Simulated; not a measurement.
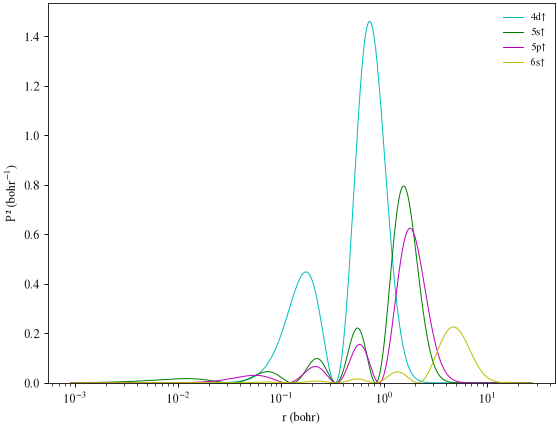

System: atomic caesium (Cs), configuration [Xe] 6s1 (high spin). Computed with the in-house radial solver: scalar-relativistic Kohn-Sham, BLYP, spin-polarised, spherical densities, finite nucleus.

```
Z 55
configuration [Xe] 6s1 5d0 6p0
relativity scalar-relativistic
functional b88,lyp
spin polarised
nucleus finite rms 4.8041 fm
c 137.035999084
```

Launched within a batch that task.json describes:
```bash
python run_ks.py task.json out
```

The plot shows the radial probability densities P² of 4d up, 6s up, 5p up and 5s up.

> Describe it and give its main numbers.

4d up: outer maximum at 0.721 bohr, ⟨r⟩ = 0.837 bohr, 1 node, eigenvalue −73.9 eV; 5s up: outer maximum at 1.54 bohr, ⟨r⟩ = 1.74 bohr, 4 nodes, eigenvalue −26.5 eV; 5p up: outer maximum at 1.78 bohr, ⟨r⟩ = 2.10 bohr, 3 nodes, eigenvalue −13.2 eV; 6s up: outer maximum at 4.69 bohr, ⟨r⟩ = 5.56 bohr, 5 nodes, eigenvalue −2.15 eV.

Run time: the run behind this took 0.25 s of wall time on one thread (processor not recorded).
